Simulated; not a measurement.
Run report: SiC, single-point calculation

The run: single-point calculation of SiC (slab, 20 atoms in the cell). Method and program: DFT, r2SCAN, plane waves, PAW, no spin polarisation.

The structure derives from an entry of the Crystallography Open Database.

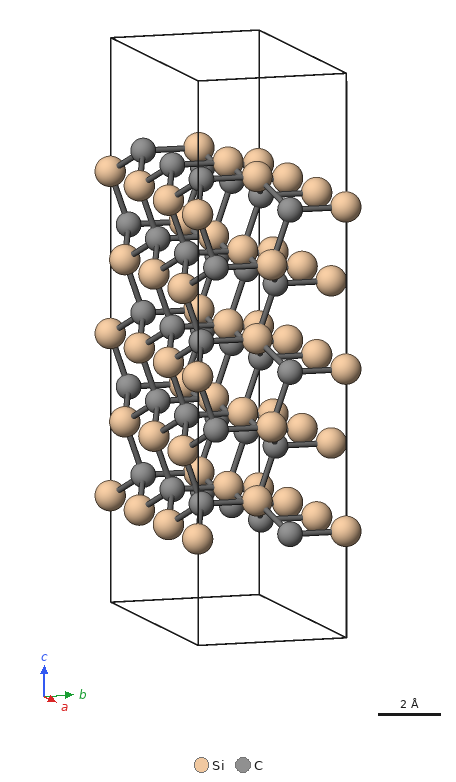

*The structure (ball-and-stick view of the 3 × 1 repeat of the cell, with the vacuum cut short, seen slightly off an axis). An atom can appear more than once, as a periodic image.*

## Key numbers

| quantity | value |
| --- | --- |
| outcome | converged |
| electrons treated | 80 |
| free energy | −8905.8150 eV |
| Fermi energy | 2.614 eV |
| gap on the k-point mesh | 0.69 eV |
| largest force (length of the vector) | 3.705 eV/Å |
| hardware | 2 threads of Intel Xeon (Sapphire Rapids), 64 GiB of memory available, shared host |
| wall time | 15 s (CPU time 30 s) |
| peak memory | 1.3 GiB |

## Notes

Settings chosen away from the usual ones: kpoints.mp_grid.grid set to [3, 2, 1] (from [9, 5, 1]). These settings are looser than, or depart from, a standard set-up, so the numbers are not reference values for this system. So coarse a mesh can miss the band edges, so the true gap of this method can be much smaller, or zero.

## Input file
```yaml
crystal:
  lattice:
    - [3.0751950076, 0.0, 0.0]
    - [0.0, 5.0481668526, 0.0]
    - [0.0, 0.0, 26.5405203255]
  atoms:
    - { symbol: Si, position: [0.0, 0.9953971172, 0.2825867733] }
    - { symbol: C, position: [0.0, 0.6196028828, 0.2825867733] }
    - { symbol: Si, position: [0.5, 0.4953971172, 0.316034962] }
    - { symbol: C, position: [0.5, 0.1196028828, 0.316034962] }
    - { symbol: Si, position: [0.5, 0.9953971172, 0.3829313395] }
    - { symbol: C, position: [0.5, 0.6196028828, 0.3829313395] }
    - { symbol: Si, position: [0.0, 0.4953971172, 0.4163795282] }
    - { symbol: C, position: [0.0, 0.1196028828, 0.4163795282] }
    - { symbol: Si, position: [0.0, 0.9953971172, 0.4832759056] }
    - { symbol: C, position: [0.0, 0.6196028828, 0.4832759056] }
    - { symbol: Si, position: [0.5, 0.4953971172, 0.5167240944] }
    - { symbol: C, position: [0.5, 0.1196028828, 0.5167240944] }
    - { symbol: Si, position: [0.5, 0.9953971172, 0.5836204718] }
    - { symbol: C, position: [0.5, 0.6196028828, 0.5836204718] }
    - { symbol: Si, position: [0.0, 0.4953971172, 0.6170686605] }
    - { symbol: C, position: [0.0, 0.1196028828, 0.6170686605] }
    - { symbol: Si, position: [0.0, 0.9953971172, 0.683965038] }
    - { symbol: C, position: [0.0, 0.6196028828, 0.683965038] }
    - { symbol: Si, position: [0.5, 0.4953971172, 0.7174132267] }
    - { symbol: C, position: [0.5, 0.1196028828, 0.7174132267] }
basis:
  ecutwfc: 500
kpoints:
  mp_grid: { grid: [3, 2, 1] }
hamiltonian:
  xc: r2scan
scf:
  occupations: { method: gaussian, width: 0.05 }
output:
  forces: true
  eigenvalues: true
  stress: true
efield:
  axis: 3
  dipole_correction: true
  ramp_width: 0.04
```

Run as:
```bash
dft run input.yaml --threads 2 --pin off --max-ram 5120MiB --backend cpu --events-out ev --progress --plain --runs-dir out
```

## The program's output
```
Engine: dft, x86_64-unknown-linux-gnu
Pseudopotentials: kind: paw
Pseudopotential: Si, paw, valence charge 4, recommended cutoff 500 eV (meta_gga), Si.paw
Pseudopotential: C, paw, valence charge 4, recommended cutoff 500 eV (meta_gga), C.paw
Functional definition: r2SCAN
  parameter k0 = 0.174
  parameter k1 = 0.065
  parameter a1 = 4.9479
  exchange = r2scan_x(k0 = k0, k1 = k1, a1 = a1)
  correlation = r2scan_c
Crystal: 20 atoms, lattice volume = 412.018 Å³
Basis set: ecut = 500 eV, 10529 PW (Γ), exchange–correlation on 96×160×800 points (64 copies of the dense FFT grid, shifted against one another)
Bands: 60, of which v1, the nominal top of the filled ones, is band 40 counted from 1 (39 counted from 0)
Symmetry: 2 space group operations
k-points: 4 of 6
Non-local potential: Si, projectors of the file, l = 0: 2, l = 1: 2, l = 2: 2
Non-local potential: C, projectors of the file, l = 0: 2, l = 1: 2, l = 2: 1
PAW form: soft (Blöchl's): semilocal exchange-correlation on the pseudo side does not see the compensation charge
PAW frozen core: Si, regenerated for the run's functional (the file was generated under x = pbe(κ = 0.804, μ = 0.2195149727645171), c = pbe(β = 0.06672455060314922))
PAW frozen core: C, regenerated for the run's functional (the file was generated under x = pbe(κ = 0.804, μ = 0.2195149727645171), c = pbe(β = 0.06672455060314922))
PAW one-centre angular grid: Si, 302 points (default); XC on 160 Gauss nodes
PAW one-centre angular grid: C, 302 points (default); XC on 239 of its mesh's 2573 points in the sphere
Initial density: superposition of atomic densities (neutral atoms: chi_scale 0, normalization atom), corrected by the library's trained network
Initial wavefunctions: pseudopotential atomic-orbital guess
Functional: x = r2scan, c = r2scan; τ floored in thin density (d = 2e-4 eV/Å³)
SCF iter   1: F=—  HF=-8905.395856 eV  |F-HF|=—  |Δ(HF+E_count)|=         —  Δρ=7.36e-3  dr2=3.52e-1  dr2_τ=1.88e0  ethr=1.77e-3  p=0.000 e·Å  D=4.60e-14 V/Å  ΔV_dip=-0.00 eV  dr2_dipole=2.57e-7  V_vac-E_F(+/−)=5.15/5.15 eV  ⟨swp⟩=10.8  Hψ=1606  notcnv=0  defer=33
efield: sawtooth ramp at fractional position 0.9800 (placed from the atoms, in the widest stretch of the axis that holds none; the zero of the levels goes with the place), width 0.0400; the density the first Hamiltonian is built on has a dipole p = 0.000 e·Å; the dipole correction subtracts the counter field D = 4.60e-14 V/Å, which shifts the + side's vacuum level by -0.00 eV against the − side's; the planar-averaged density in the ramp window peaks in size at 8.3e-6 e/Å³
preconditioner: auto → Resta (q_TF=auto, 2.076 Å⁻¹)  ε∞=2.9  [insulator: Δε(μ)=0.886 eV  Ē_g=11.867 eV  σ=0.050 eV  W_gap=1.00  n_scr=52 (ndim 8)  ℏωp=16.4 eV  f_vac=0.430  D(μ)=0.00/eV (n_scr^D=0)  ε∞_Penn≈2.9  vacuum switching on, ρ_ref=1.0e-2 e/Å³]
SCF iter   2: F=—  HF=-8905.817437 eV  |F-HF|=—  |Δ(HF+E_count)|=   4.22e-1  Δρ=5.07e-3  dr2=8.83e-2  dr2_τ=3.79e-3  ethr=4.40e-4  p=-0.000 e·Å  D=-8.64e-5 V/Å  ΔV_dip=0.00 eV  dr2_dipole=5.86e-7  V_vac-E_F(+/−)=4.99/4.99 eV  ⟨swp⟩=3.0  Hψ=460  notcnv=0  defer=58
SCF iter   3: F=—  HF=-8905.814247 eV  |F-HF|=—  |Δ(HF+E_count)|=   3.19e-3  Δρ=2.49e-3  dr2=2.05e-2  dr2_τ=8.56e-4  ethr=1.10e-4  p=0.000 e·Å  D=4.07e-5 V/Å  ΔV_dip=-0.00 eV  dr2_dipole=1.40e-7  V_vac-E_F(+/−)=5.07/5.07 eV  ⟨swp⟩=2.8  Hψ=318  notcnv=0  defer=58
SCF iter   4: F=—  HF=-8905.815226 eV  |F-HF|=—  |Δ(HF+E_count)|=   9.79e-4  Δρ=4.59e-4  dr2=1.55e-3  dr2_τ=1.47e-4  ethr=2.56e-5  p=-0.000 e·Å  D=-3.99e-5 V/Å  ΔV_dip=0.00 eV  dr2_dipole=1.67e-7  V_vac-E_F(+/−)=5.08/5.08 eV  ⟨swp⟩=2.0  Hψ=329  notcnv=0  defer=58
SCF iter   5: F=—  HF=-8905.815094 eV  |F-HF|=—  |Δ(HF+E_count)|=   1.32e-4  Δρ=1.53e-4  dr2=1.55e-4  dr2_τ=1.13e-5  ethr=1.94e-6  p=0.000 e·Å  D=1.89e-5 V/Å  ΔV_dip=-0.00 eV  dr2_dipole=1.54e-8  V_vac-E_F(+/−)=5.08/5.08 eV  ⟨swp⟩=2.2  Hψ=337  notcnv=0  defer=58
SCF iter   6: F=—  HF=-8905.815110 eV  |F-HF|=—  |Δ(HF+E_count)|=   1.62e-5  Δρ=5.95e-5  dr2=1.57e-5  dr2_τ=5.06e-7  ethr=1.94e-7  p=0.000 e·Å  D=2.84e-6 V/Å  ΔV_dip=-0.00 eV  dr2_dipole=2.99e-11  V_vac-E_F(+/−)=5.08/5.08 eV  ⟨swp⟩=2.2  Hψ=313  notcnv=0  defer=58
SCF iter   7: F=—  HF=-8905.814990 eV  |F-HF|=—  |Δ(HF+E_count)|=   1.20e-4  Δρ=2.14e-5  dr2=3.03e-6  dr2_τ=2.31e-7  ethr=1.96e-8  p=0.000 e·Å  D=3.32e-8 V/Å  ΔV_dip=-0.00 eV  dr2_dipole=2.78e-11  V_vac-E_F(+/−)=5.08/5.08 eV  ⟨swp⟩=2.0  Hψ=382  notcnv=0  defer=58
SCF iter   8: F=—  HF=-8905.814992 eV  |F-HF|=—  |Δ(HF+E_count)|=   1.50e-6  Δρ=5.01e-6  dr2=1.15e-7  dr2_τ=7.74e-9  ethr=3.79e-9  p=0.000 e·Å  D=1.23e-6 V/Å  ΔV_dip=-0.00 eV  dr2_dipole=8.56e-11  V_vac-E_F(+/−)=5.08/5.08 eV  ⟨swp⟩=2.0  Hψ=330  notcnv=0  defer=58
SCF iter   9: F=-8905.814992 eV  HF=-8905.814992 eV  |F-HF|=1.40e-9  |Δ(HF+E_count)|=   1.48e-7  Δρ=1.79e-6  dr2=1.78e-8  dr2_τ=1.67e-9  ethr=1.25e-10  p=-0.000 e·Å  D=-1.21e-6 V/Å  ΔV_dip=0.00 eV  dr2_dipole=1.50e-10  V_vac-E_F(+/−)=5.08/5.08 eV  ⟨swp⟩=24.0  Hψ=1990  notcnv=0
SCF 1 converged in 9 iterations: F = -8905.814992 eV  dr2 = 1.78e-8
  greatest PAW one-centre occupation: 0.662 electrons in one spin orbital (limit 2), on the C atom at site 17 (counted from 0), in its partial waves of l = 0
SCF converged after 9 iterations
Free energy (F): -8905.814992 eV
Harris-Foulkes:  -8905.814992 eV  (|F-HF|=1.40e-9)
Internal energy: -8905.814992 eV  (E = F + TS)
E sigma→0 (E₀):  -8905.814992 eV
Fermi energy:    2.613568 eV
Dipole field:    D = 0.000010 V/Å  (p = 0.000023 e·Å, saw-weighted, corrected)
Work function:   Φ+ = 5.0796 eV   Φ− = 5.0799 eV
Levels:          The Fermi level and band energies are counted from a zero that moves with the ramp; work functions are not
--- Per-component energies (eV) ---
  E_band       = -333.583672
  E_kinetic    = 1343.447069
  E_local      = -42486.651283  (includes V_loc(G=0)·N_el)
  E_nonlocal   = 502.532330
  E_hartree    = 20757.883081
  E_xc         = -1004.673135
  E_vxc        = -1174.869728  (∫ρ·V_xc dr)
  E_paw        = -6201.571996  (= ΣΔE_a)
  E_vpaw       = -89.879443  (= ΣTr[D̂ρ^β])
  E_aug_tail   = 0.000081  (compensation charges beyond the density's cutoff)
  E_vtau       = 56.069837  (kinetic-family band-sum trace: ∫τ·v_τ [+ j·A + Jᵃ·Aᵃ] dr)
  E_efield     = 0.000000  (sawtooth field / dipole correction)
  E_vefield    = 0.000000  (∫n·V_field dr)
  E_ewald      = 18184.230928
  E_core_change = -1.012067  (= ΣΔE_core)
  E_smearing   = -0.000000  (= −TS)
  E_closure    = 0.000000  (closes the sum)
  Σ components = -8905.814992   (vs F -8905.814992, Δ=0.00e0)
--- Forces (eV/Å), atoms counted from 1 ---
  atom   1  Si    -0.00000000    -3.02591767     2.13852734
  atom   2  C      0.00000000     1.69519988     1.47359297
  atom   3  Si     0.00000000     1.26593168    -2.73050115
  atom   4  C      0.00000000     0.67419378    -1.19236904
  atom   5  Si    -0.00000000    -0.69780119     0.12343119
  atom   6  C     -0.00000000    -0.10204558     0.69960629
  atom   7  Si     0.00000000     0.21415096    -0.19686908
  atom   8  C      0.00000000     0.02022677    -0.33851297
  atom   9  Si     0.00000000     0.00093460     0.13857444
  atom  10  C     -0.00000000    -0.04489380     0.27077003
  atom  11  Si     0.00000000     0.00093565    -0.13854969
  atom  12  C     -0.00000000    -0.04489779    -0.27079237
  atom  13  Si     0.00000000     0.21414695     0.19688894
  atom  14  C      0.00000000     0.02022616     0.33849150
  atom  15  Si    -0.00000000    -0.69779215    -0.12339204
  atom  16  C     -0.00000000    -0.10203995    -0.69963356
  atom  17  Si     0.00000000     1.26588864     2.73050038
  atom  18  C      0.00000000     0.67416978     1.19232432
  atom  19  Si    -0.00000000    -3.02587187    -2.13848260
  atom  20  C      0.00000000     1.69523168    -1.47361027
  max |Σ_I F_I| component: 2.35e-5 eV/Å
--- Stress (GPa, compression-positive) ---
        1.477496      -0.000000       0.000000
       -0.000000      -3.618249       0.000003
        0.000000       0.000003      -2.519790
  P = ⅓ Tr σ = -1.5535 GPa (-15.535 kbar)
--- Band table (eV) ---
  k-point 0: bands = ["-14.3721", "-13.8382", "-13.0572", "-12.1078", "-11.3195", "-10.7594", "-10.2820", "-9.7107", "-8.7692", "-8.7656", "-7.0144", "-6.5107", "-6.2495", "-5.8707", "-5.7295", "-4.3386", "-3.9719", "-3.9168", "-3.1909", "-2.5009", "-1.5407", "-1.4563", "-1.1325", "-0.9120", "-0.7523", "-0.5833", "-0.0388", "-0.0146", "0.3424", "0.6745", "0.7628", "0.7774", "0.9346", "1.0464", "1.4502", "1.4971", "2.0574", "2.1610", "2.1813", "2.2333", "3.8766", "3.9927", "5.2818", "5.9569", "6.6654", "6.8250", "7.2531", "7.3917", "7.4468", "7.7273", "8.1290", "8.2799", "8.7305", "8.9481", "9.1638", "9.2187", "9.2642", "9.4284", "9.5395", "9.5792"]
  k-point 1: bands = ["-13.1622", "-13.1622", "-12.6391", "-12.6391", "-11.8836", "-11.8836", "-10.9908", "-10.9908", "-9.9503", "-9.9503", "-6.1723", "-6.1723", "-4.7552", "-4.7552", "-3.2356", "-3.2356", "-2.6948", "-2.6948", "-2.4544", "-2.4544", "-1.0210", "-1.0210", "-0.8517", "-0.8517", "-0.6707", "-0.6707", "-0.4435", "-0.4434", "-0.2807", "-0.2807", "0.1483", "0.1484", "0.2303", "0.2303", "0.7415", "0.7415", "1.6190", "1.6191", "1.8223", "1.8223", "3.1681", "3.1682", "5.8331", "5.8331", "6.4929", "6.4929", "7.2531", "7.2531", "7.8412", "7.8412", "8.2400", "8.2400", "8.5516", "8.5516", "8.8790", "8.8790", "9.0971", "9.0971", "9.3087", "9.3087"]
  k-point 2: bands = ["-12.9327", "-12.4458", "-11.7510", "-10.9299", "-10.0808", "-9.7027", "-9.4831", "-9.4588", "-8.5686", "-8.5626", "-5.9045", "-5.7717", "-5.6177", "-5.2507", "-4.8496", "-4.7437", "-4.4185", "-4.2643", "-4.2196", "-3.7611", "-3.6909", "-3.6381", "-3.0759", "-2.7702", "-2.5452", "-2.0751", "-1.9890", "-1.8304", "-1.6594", "-1.5519", "-1.2994", "-1.0129", "-0.4706", "-0.4293", "-0.0822", "0.2479", "0.5335", "0.6217", "1.5336", "1.5482", "4.0143", "4.0388", "4.8958", "5.9258", "6.1880", "6.3026", "7.0683", "7.4855", "7.5923", "7.7119", "8.7235", "8.7720", "9.3268", "9.4841", "9.5875", "9.8346", "9.9988", "10.1616", "10.2259", "10.4325"]
  k-point 3: bands = ["-11.7916", "-11.7916", "-11.3325", "-11.3325", "-10.7084", "-10.7083", "-10.0672", "-10.0672", "-8.9182", "-8.9181", "-6.1192", "-6.1192", "-5.7781", "-5.7781", "-5.1532", "-5.1532", "-4.4097", "-4.4097", "-3.7957", "-3.7957", "-3.4713", "-3.4713", "-2.3174", "-2.3174", "-1.2032", "-1.2032", "-1.0498", "-1.0498", "-0.8332", "-0.8332", "-0.4986", "-0.4986", "-0.3774", "-0.3774", "-0.1200", "-0.1200", "0.1356", "0.1357", "2.2669", "2.2670", "2.9602", "2.9602", "6.3973", "6.3974", "6.6592", "6.6592", "7.1141", "7.1141", "7.3168", "7.3168", "7.7385", "7.7385", "8.7814", "8.7814", "8.8301", "8.8301", "9.1841", "9.1841", "9.5068", "9.5068"]
```
